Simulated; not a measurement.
# As₂ (singlet): correlated methods under varied settings

Aim: run As₂ (singlet) at one geometry under a spread of methods and options, and see what each costs and gives.

The runs use an electronic-structure code, Gaussian basis; the settings change from run to run.

17 further runs of the same task are left out: 6 that didn't finish, 11 set aside as unsound or not needed.

## Step 1: The system

The geometry is a PBE0/def2-TZVPD stationary point (not a proven minimum) of the parent state, kept for this charge and spin. No spin-orbit coupling is included. The filled d shell of As may be among the frozen orbitals whatever the setting's name suggests; the logs give the count.

2 atoms, charge 0, spin multiplicity 1.

Atoms are counted from 1 here; the program's logs count them from 0.

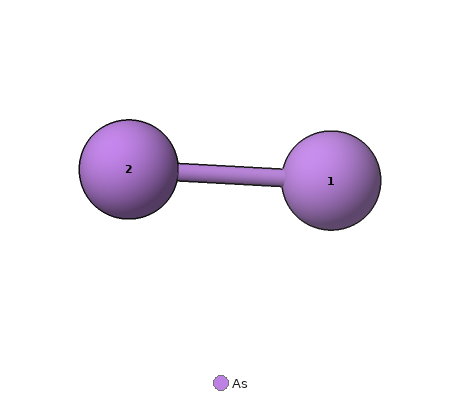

The geometry (arsenic purple); atoms are numbered from 1 in the order of the file.

## Step 2: CCSD on RHF/STO-3G

File in.yaml:

```yaml
crystal:
  periodic: [false, false, false]
  atoms:
    - {symbol: As, position_ang: [0.000000, 0.000000, 0.000000]}
    - {symbol: As, position_ang: [0.000000, 0.000000, 2.176400]}
basis:
  gaussian: {orbitals: STO-3G}
magnetization: {spin_polarized: false}
correlation: {method: ccsd, electrons: outside_noble_gas, diis_vectors: 1}
accuracy: high
scf: {lower_state_search: off}
```

Launch:

```
$ dft run in.yaml --threads 1 --pin off --events-out ev --progress --plain --max-ram 2393MiB
```

The log of the run (excerpt; [...] marks lines left out):

```text
Functional definition: HF
  name "HF"
  cite "Fock, Z. Phys. 61, 126 (1930) doi:10.1007/BF01340294"
  parent pbe
[...]
447 factors; integrals over basis functions are off by at most 2.8e-9 eV
[...]
mean field -120234.43262451 eV, -4418.5339011254 hartree, gradient 4.1e-8 eV, S^2 0.000000; 0 other end points of the search recorded, 0 dependent functions left out
28 core orbitals not correlated: weight in the atoms' cores, before any rotation towards them, 0.992 or more for the frozen orbitals, at most 0.007 for the correlated occupied ones
reference -120234.43262451 eV, -4418.5339011254 hartree; 5, 5 occupied and 3, 3 virtual orbitals, 447 factors
second order -3.78035513 eV of doubles, -0.00000000 eV of singles
cycle   1  -3.19542617 eV  change    5.8e-1 eV  update   1.0e-1
[...]
cycle  30  -3.62109295 eV  change    1.2e-9 eV  update  1.5e-10
Total energy: -120238.05371747 eV, -4418.6669738369 hartree
Checks for a lower state left out: stability, starts, cluster_reference, orbital_swaps, neighbouring_geometries, increment
```

Wall time 0.33 s (1 thread of Arm Neoverse V1, shared host).

From the report: correlation -3.6211 eV; T1 0.005; largest double amplitude 0.24.

## Step 3: CCSD on UHF/STO-3G

File in.yaml:

```yaml
crystal:
  periodic: [false, false, false]
  atoms:
    - {symbol: As, position_ang: [0.000000, 0.000000, 0.000000]}
    - {symbol: As, position_ang: [0.000000, 0.000000, 2.176400]}
basis:
  gaussian: {orbitals: STO-3G}
magnetization: {spin_polarized: true, initial_magnetization: 0}
correlation: {method: ccsd, electrons: outside_noble_gas}
output: {forces: true}
```

The command is unchanged.

The log of the run (excerpt; [...] marks lines left out):

```text
Functional definition: HF
  name "HF"
  cite "Fock, Z. Phys. 61, 126 (1930) doi:10.1007/BF01340294"
  parent pbe
[...]
350 factors; integrals over basis functions are off by at most 1.0e-5 eV
[...]
mean field -120235.99912732 eV, -4418.5914690417 hartree, gradient 6.7e-6 eV, S^2 1.424892; 7 other end points of the search recorded, 0 dependent functions left out
determinant -120235.99912732 eV, -4418.5914690417 hartree, with singles and doubles -120238.01254124 eV, -4418.6654606386 hartree
determinant -120234.93047015 eV, -4418.5521966152 hartree, with singles and doubles -120238.25380398 eV, -4418.6743268807 hartree
determinant -120235.99912732 eV, -4418.5914690417 hartree, with singles and doubles -120238.05339288 eV, -4418.6669619085 hartree
determinant -120234.93047015 eV, -4418.5521966152 hartree, with singles and doubles -120238.24050303 eV, -4418.6738380797 hartree
[...]
determinant -120234.43255628 eV, -4418.5338986179 hartree, with singles and doubles -120238.05364310 eV, -4418.6669711041 hartree
28 core orbitals not correlated: weight in the atoms' cores, before any rotation towards them, 0.990 or more for the frozen orbitals, at most 0.009 for the correlated occupied ones
reference -120235.99912732 eV, -4418.5914690417 hartree; 5, 5 occupied and 3, 3 virtual orbitals, 350 factors
second order -0.73726517 eV of doubles, -0.00000000 eV of singles
cycle   1  -2.05426585 eV  change   -3.0e-7 eV  update   1.1e-6
WARN: the results are in doubt because among natural orbitals full CI differs from the method by -0.083 eV
[...]
Total energy: -120238.05339318 eV, -4418.6669619194 hartree
Atom 0 at     0.000000     0.000000     0.000000 Å, force     0.000000    -0.000000     2.693775 eV/Å
Atom 1 at     0.000000     0.000000     2.176400 Å, force     0.000000     0.000000    -2.693775 eV/Å
Dipole moment:    -0.000000    -0.000000     0.000000 e Å
In doubt: among natural orbitals full CI differs from the method by -0.083 eV
```

It took 2.8 s on 1 thread of Arm Neoverse V1, shared host.

From the report: ⟨S²⟩ of the determinant 1.425 (pure singlet: 0.00); correlation -2.0543 eV; T1 0.138; largest double amplitude 0.32. The determinant is far from a pure spin state, so its energy mixes those of several spin states (harmless only where they are near-degenerate, as at dissociation). Mind the lines of doubt at the end of the log.

## Step 4: BCCD(T) on RHF/aug-cc-pVDZ

File in.yaml:

```yaml
crystal:
  periodic: [false, false, false]
  atoms:
    - {symbol: As, position_ang: [0.000000, 0.000000, 0.000000]}
    - {symbol: As, position_ang: [0.000000, 0.000000, 2.176400]}
basis:
  gaussian: {orbitals: aug-cc-pVDZ}
magnetization: {spin_polarized: false}
correlation: {method: bccd_t, electrons: outside_noble_gas}
scf: {lower_state_search: off}
```

Same command.

The log of the run (excerpt; [...] marks lines left out):

```text
Functional definition: HF
  name "HF"
  cite "Fock, Z. Phys. 61, 126 (1930) doi:10.1007/BF01340294"
  parent pbe
[...]
852 factors; integrals over basis functions are off by at most 6.3e-4 eV
[...]
mean field -121589.88573454 eV, -4468.3458841597 hartree, gradient 8.4e-7 eV, S^2 0.000000; 0 other end points of the search recorded, 0 dependent functions left out
28 core orbitals not correlated: weight in the atoms' cores, before any rotation towards them, 1.000 or more for the frozen orbitals, at most 0.000 for the correlated occupied ones
reference -121589.88573454 eV, -4468.3458841597 hartree; 5, 5 occupied and 39, 39 virtual orbitals, 852 factors
second order -6.11337774 eV of doubles, -0.00000000 eV of singles
cycle   1  -6.02463115 eV  change    8.9e-2 eV  update   1.1e-1
[...]
cycle  10  -6.38524622 eV  change   -5.6e-6 eV  update   2.9e-6
perturbative correction -0.45090540 eV, -0.0165704677 hartree
Total energy: -121596.72188616 eV, -4468.5971080980 hartree
Checks for a lower state left out: stability, starts, cluster_reference, orbital_swaps, neighbouring_geometries, increment
```

Wall time 1.9 s (1 thread of Arm Neoverse V1, shared host).

From the report: correlation -6.8362 eV; largest double amplitude 0.14.

## Step 5: HF/STO-3G

File in.yaml:

```yaml
crystal:
  periodic: [false, false, false]
  atoms:
    - {symbol: As, position_ang: [0.000000, 0.000000, 0.000000]}
    - {symbol: As, position_ang: [0.000000, 0.000000, 2.176400]}
basis:
  gaussian: {orbitals: STO-3G}
magnetization: {spin_polarized: true, initial_magnetization: 0}
hamiltonian: {xc: hf}
accuracy: high
output: {orbitals: {seedname: orbitals}}
```

Same command.

The log of the run:

```text
Functional definition: HF
  name "HF"
  cite "Fock, Z. Phys. 61, 126 (1930) doi:10.1007/BF01340294"
  parent pbe
  exchange = exact_x
  correlation = 0
447 factors; integrals over basis functions are off by at most 2.8e-9 eV
mean field evaluation 1: about -120234.3918 eV, gradient 1.7e0 eV
mean field evaluation 2: about -120234.4126 eV, gradient 1.7e0 eV
mean field evaluation 4: about -120234.4326 eV, gradient 3.5e-2 eV
mean field evaluation 8: about -120234.4326 eV, gradient 3.2e-8 eV
mean field evaluation 16: about -120236.0089 eV, gradient 1.5e-4 eV
mean field evaluation 32: about -120235.9689 eV, gradient 1.2e-1 eV
mean field -120235.99919905 eV, -4418.5914716775 hartree, gradient 1.5e-8 eV, S^2 1.424893; 4 other end points of the search recorded, 0 dependent functions left out
reference -120235.99919905 eV, -4418.5914716775 hartree; 33, 33 occupied and 3, 3 virtual orbitals, 447 factors
Total energy: -120235.99919905 eV, -4418.5914716775 hartree
```

It took 1.2 s on 1 thread of Arm Neoverse V1, shared host.

From the report: ⟨S²⟩ of the determinant 1.425 (pure singlet: 0.00). The determinant is far from a pure spin state, so its energy mixes those of several spin states (harmless only where they are near-degenerate, as at dissociation).

## Step 6: CASSCF(8,7)/cc-pVDZ

File in.yaml:

```yaml
crystal:
  periodic: [false, false, false]
  atoms:
    - {symbol: As, position_ang: [0.000000, 0.000000, 0.000000]}
    - {symbol: As, position_ang: [0.000000, 0.000000, 2.176400]}
basis:
  gaussian: {orbitals: cc-pVDZ}
correlation: {active_space: {window: {electrons: 8, orbitals: 7}}}
```

The command is unchanged.

The log of the run:

```text
Functional definition: HF
  name "HF"
  cite "Fock, Z. Phys. 61, 126 (1930) doi:10.1007/BF01340294"
  parent pbe
  exchange = exact_x
  correlation = 0
658 factors; integrals over basis functions are off by at most 8.2e-4 eV
mean field evaluation 1: about -121589.5808 eV, gradient 4.9e0 eV
mean field evaluation 2: about -121589.5823 eV, gradient 4.9e0 eV
mean field evaluation 4: about -121589.7392 eV, gradient 2.5e-1 eV
mean field evaluation 8: about -121589.7393 eV, gradient 2.3e-4 eV
mean field -121589.73925796 eV, -4468.3405012445 hartree, gradient 1.7e-6 eV, S^2 0.000000; 0 other end points of the search recorded, 0 dependent functions left out
reference -121589.73925796 eV, -4468.3405012445 hartree; 33, 33 occupied and 21, 21 virtual orbitals, 658 factors
state -121592.38313303 eV, -4468.4376618614 hartree
Total energy: -121592.38313303 eV, -4468.4376618614 hartree
```

Run time: 3.2 s. Hardware: 1 thread of Arm Neoverse V1, shared host.

From the report: 1,225 determinants; active occupations 1.99, 1.96, 1.88, 1.88, 0.13, 0.13, 0.04.

## Step 7: CCSDT(Q) on RHF/STO-3G

File in.yaml:

```yaml
crystal:
  periodic: [false, false, false]
  atoms:
    - {symbol: As, position_ang: [0.000000, 0.000000, 0.000000]}
    - {symbol: As, position_ang: [0.000000, 0.000000, 2.176400]}
basis:
  gaussian: {orbitals: STO-3G, fitting: {mean_field: def2-universal-jkfit}}
magnetization: {spin_polarized: false}
correlation: {method: ccsdt_q, electrons: outside_noble_gas}
```

Same command.

The log of the run (excerpt; [...] marks lines left out):

```text
Functional definition: HF
  name "HF"
  cite "Fock, Z. Phys. 61, 126 (1930) doi:10.1007/BF01340294"
  parent pbe
[...]
532 factors; integrals over basis functions are off by at most 1.7e-2 eV
[...]
mean field -120234.44172286 eV, -4418.5342354833 hartree, gradient 5.3e-6 eV, S^2 0.000000; 0 other end points of the search recorded, 0 dependent functions left out; unrestricted orbitals would lower it
[...]
unrestricted determinant -120236.00839913 eV, -4418.5918097745 hartree, S^2 1.4249
28 core orbitals not correlated: weight in the atoms' cores, before any rotation towards them, 0.992 or more for the frozen orbitals, at most 0.007 for the correlated occupied ones
reference -120234.44172286 eV, -4418.5342354833 hartree; 5, 5 occupied and 3, 3 virtual orbitals, 532 factors
second order -3.78033969 eV of doubles, -0.00000000 eV of singles
cycle   1  -3.19546465 eV  change    5.8e-1 eV  update   1.1e-1
[...]
cycle  11  -3.65861814 eV  change    1.1e-6 eV  update   4.9e-7
perturbative correction -0.09946971 eV, -0.0036554444 hartree
Total energy: -120238.19981071 eV, -4418.6723426646 hartree
```

It took 2 s on 1 thread of Arm Neoverse V1, shared host.

From the report: correlation -3.7581 eV; T1 0.005; largest double amplitude 0.24.

## Step 8: CISD/def2-TZVP

File in.yaml:

```yaml
crystal:
  periodic: [false, false, false]
  atoms:
    - {symbol: As, position_ang: [0.000000, 0.000000, 0.000000]}
    - {symbol: As, position_ang: [0.000000, 0.000000, 2.176400]}
basis:
  gaussian: {orbitals: def2-TZVP}
correlation: {active_space: {ras: {orbitals: [5, 0, 63], electrons: 10, max_holes: 2, max_particles: 2}, fixed_orbitals: true}}
scf: {lower_state_search: off}
```

Same command.

The log of the run:

```text
Functional definition: HF
  name "HF"
  cite "Fock, Z. Phys. 61, 126 (1930) doi:10.1007/BF01340294"
  parent pbe
  exchange = exact_x
  correlation = 0
these checks for a lower state are left out or cut short: stability, starts, cluster_reference, orbital_swaps, neighbouring_geometries, increment
647 factors; integrals over basis functions are off by at most 1.1e-3 eV
mean field evaluation 1: about -121591.0456 eV, gradient 5.3e0 eV
mean field evaluation 2: about -121591.1820 eV, gradient 5.6e0 eV
mean field evaluation 4: about -121591.3690 eV, gradient 4.9e-1 eV
mean field evaluation 8: about -121591.3710 eV, gradient 2.4e-3 eV
mean field -121591.37098948 eV, -4468.4004662721 hartree, gradient 1.8e-6 eV, S^2 0.000000; 0 other end points of the search recorded, 0 dependent functions left out
reference -121591.37098948 eV, -4468.4004662721 hartree; 33, 33 occupied and 63, 63 virtual orbitals, 647 factors
state -121598.04436492 eV, -4468.6457082962 hartree
Total energy: -121598.04436492 eV, -4468.6457082962 hartree
Checks for a lower state left out: stability, starts, cluster_reference, orbital_swaps, neighbouring_geometries, increment
```

Wall time 3.6 s (1 thread of Arm Neoverse V1, shared host).

From the report: 18,210 determinants.

## Step 9: BCCD on RHF/aug-cc-pVDZ

File in.yaml:

```yaml
crystal:
  periodic: [false, false, false]
  atoms:
    - {symbol: As, position_ang: [0.000000, 0.000000, 0.000000]}
    - {symbol: As, position_ang: [0.000000, 0.000000, 2.176400]}
basis:
  gaussian: {orbitals: aug-cc-pVDZ, fitting: {mean_field: def2-universal-jkfit}}
magnetization: {spin_polarized: false}
correlation: {method: bccd, electrons: outside_noble_gas}
```

The command is unchanged.

The log of the run (excerpt; [...] marks lines left out):

```text
Functional definition: HF
  name "HF"
  cite "Fock, Z. Phys. 61, 126 (1930) doi:10.1007/BF01340294"
  parent pbe
[...]
532 factors; integrals over basis functions are off by at most 2.1e-1 eV
[...]
mean field -121589.88717049 eV, -4468.3459369297 hartree, gradient 2.9e-6 eV, S^2 0.000000; 0 other end points of the search recorded, 0 dependent functions left out; unrestricted orbitals would lower it
28 core orbitals not correlated: weight in the atoms' cores, before any rotation towards them, 1.000 or more for the frozen orbitals, at most 0.000 for the correlated occupied ones
reference -121589.88717049 eV, -4468.3459369297 hartree; 5, 5 occupied and 39, 39 virtual orbitals, 532 factors
second order -6.11175610 eV of doubles, -0.00000000 eV of singles
cycle   1  -6.02456380 eV  change    8.7e-2 eV  update   1.1e-1
[...]
cycle  10  -6.38498516 eV  change   -6.1e-6 eV  update   2.8e-6
WARN: the results are in doubt because among natural orbitals full CI differs from the method by -0.127 eV
Total energy: -121596.27215565 eV, -4468.5805808066 hartree
In doubt: among natural orbitals full CI differs from the method by -0.127 eV
```

Wall time 1.6 s (1 thread of Arm Neoverse V1, shared host).

From the report: correlation -6.3850 eV; largest double amplitude 0.14. Mind the lines of doubt at the end of the log.

## Step 10: HF/aug-cc-pVDZ

File in.yaml:

```yaml
crystal:
  periodic: [false, false, false]
  atoms:
    - {symbol: As, position_ang: [0.000000, 0.000000, 0.000000]}
    - {symbol: As, position_ang: [0.000000, 0.000000, 2.176400]}
basis:
  gaussian: {orbitals: aug-cc-pVDZ}
magnetization: {spin_polarized: true, initial_magnetization: 0}
hamiltonian: {xc: hf}
output: {forces: true, orbitals: {seedname: orbitals}}
```

Same command.

The log of the run (excerpt; [...] marks lines left out):

```text
Functional definition: HF
  name "HF"
  cite "Fock, Z. Phys. 61, 126 (1930) doi:10.1007/BF01340294"
  parent pbe
[...]
852 factors; integrals over basis functions are off by at most 6.3e-4 eV
[...]
mean field -121590.60726768 eV, -4468.3724000134 hartree, gradient 6.1e-6 eV, S^2 1.194616; 5 other end points of the search recorded, 0 dependent functions left out
[...]
reference -121590.60726768 eV, -4468.3724000134 hartree; 33, 33 occupied and 39, 39 virtual orbitals, 852 factors
Total energy: -121590.60726768 eV, -4468.3724000134 hartree
Atom 0 at     0.000000     0.000000     0.000000 Å, force     0.000000    -0.000000    -0.813904 eV/Å
Atom 1 at     0.000000     0.000000     2.176400 Å, force    -0.000000     0.000000     0.813904 eV/Å
Dipole moment:     0.000000    -0.000000    -0.000000 e Å
```

Run time: 8.5 s. Hardware: 1 thread of Arm Neoverse V1, shared host.

From the report: ⟨S²⟩ of the determinant 1.195 (pure singlet: 0.00). The determinant is far from a pure spin state, so its energy mixes those of several spin states (harmless only where they are near-degenerate, as at dissociation).

## Step 11: All runs side by side

 † marks a result that the program doubts.

```
                     level         correlated  functions   energy (eV)    time
        CCSD on RHF/STO-3G  outside noble gas         36  -120238.0537  0.33 s
      CCSD on UHF/STO-3G †  outside noble gas         36  -120238.0534   2.8 s
BCCD(T) on RHF/aug-cc-pVDZ  outside noble gas         72  -121596.7219   1.9 s
                 HF/STO-3G                            36  -120235.9992   1.2 s
       CASSCF(8,7)/cc-pVDZ                            54  -121592.3831   3.2 s
    CCSDT(Q) on RHF/STO-3G  outside noble gas         36  -120238.1998     2 s
            CISD/def2-TZVP  outside noble gas         96  -121598.0444   3.6 s
 BCCD on RHF/aug-cc-pVDZ †  outside noble gas         72  -121596.2722   1.6 s
            HF/aug-cc-pVDZ                            72  -121590.6073   8.5 s
```

## Step 12: Outcome

| quantity | value |
| --- | --- |
| runs | 9 |
| quickest | CCSD on RHF/STO-3G, 0.33 s |
| slowest | HF/aug-cc-pVDZ, 8.5 s |

In words: Total energies in different bases, with other cores or another treatment of relativity can't be set against each other. HF/aug-cc-pVDZ took 26 times as long as CCSD on RHF/STO-3G; the jobs differ in more than the method.
